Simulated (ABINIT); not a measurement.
Two runs on BN (Qingsongite).

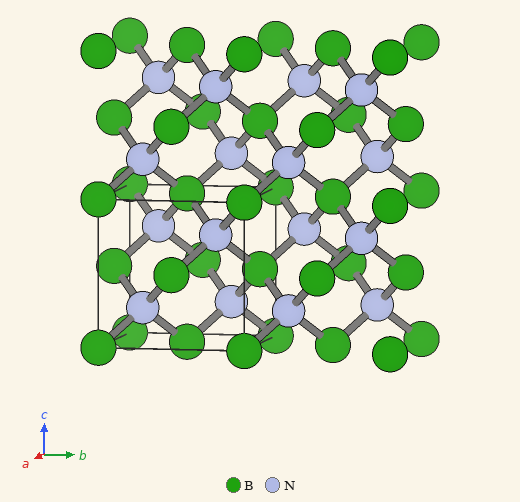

The structure (boron green, nitrogen light blue). Bonds to atoms that aren't drawn are left out. 1×2×2 conventional cells are drawn. Some periodic images of atoms are drawn too.

It takes space group F-43m (No. 216, cubic). The conventional cell has a = 3.615 Å, b = 3.615 Å, c = 3.615 Å, α = 90.00°, β = 90.00°, γ = 90.00°. Nearest to B lie 4 N at 1.57 Å. N has 4 B at 1.57 Å nearest. Farther neighbours and most contacts between anions are not listed.

```cif
data_structure
_symmetry_space_group_name_H-M 'P 1'
_symmetry_Int_Tables_number 1
_cell_length_a 2.5562
_cell_length_b 2.5562
_cell_length_c 2.5562
_cell_angle_alpha 60.000
_cell_angle_beta 60.000
_cell_angle_gamma 60.000
_cell_volume 11.81
loop_
_atom_site_label
_atom_site_type_symbol
_atom_site_fract_x
_atom_site_fract_y
_atom_site_fract_z
_atom_site_occupancy
B1 B 0.00000 0.00000 0.00000 1
N2 N 0.25000 0.25000 0.25000 1
```

The cell and positions come from the Crystallography Open Database and are kept as given unless a step says otherwise.

The first (ABINIT, G0W0 on PBE, norm-conserving files, 6×6×6 mesh, 39 bands, screening to 152.4 eV, Godby-Needs plasmon pole) moved the gap on the mesh from 4.54 eV to 5.90 eV.

**Question.** What gap does the second give (ABINIT, G0W0 on PBE, norm-conserving files, 6×6×6 mesh, 39 bands, screening to 152.4 eV, Hybertsen-Louie plasmon pole)?

5.98 eV, that is +0.07 eV from the first. These two treatments agree here; that need not hold for other pole counts or grids.

In the G0W0 run levels were corrected at 2 k points alone, so a gap called «on the mesh» is the least over those, and an edge elsewhere would be missed.

The 6×6×6 mesh is coarse for this cell, which bears on the long-range parts of exchange and screening.

Wall times in the study that this comes from, which may hold more runs than are used here (ABINIT, PBE, BN, 2 atoms, k-mesh 6×6×6, cutoff 36 Ha), all on 1 thread of Arm Neoverse N1, shared host:

| run | bands | screening cutoff | frequencies | runs | wall time |
| --- | --- | --- | --- | --- | --- |
| states at fixed density | 43 | – | – | 1 | 19 s |
| screening | 39 | 5.6 Ha | plasmon pole | 1 | 29 s |
| G0W0 self-energy | 39 | 5.6 Ha | plasmon pole | 2 | 6 to 6.7 s each |

Each time is that of one step. Some steps read the files of earlier runs, which need not all be listed here.

[Paths, hosts, dates, memory and timing lines, banners, echoed tables and standing remarks are left out of the program output.]

[Logs are printed without paths, hosts, clocks, repeated set-up lines and the standing remarks that a program may print on its own settings, such as how far it seeks lower states.]

[Runs of the session that timed out or met a known fault of the program may be left out.]

[Hosts, paths, dates, database ids (printed as entryN), source tags and the programs' standing remarks are cut or masked in the printed files.]

[G0W0 gaps are taken among the corrected bands and points alone; a level outside them can change the order at an edge.]

[Where the unnamed code stands beside ABINIT at settings called matched, ABINIT's density can come from a denser mesh and the files from another edition; pairs whose starting gaps differed by over 0.03 eV were left out, so agreement reads better than it is.]
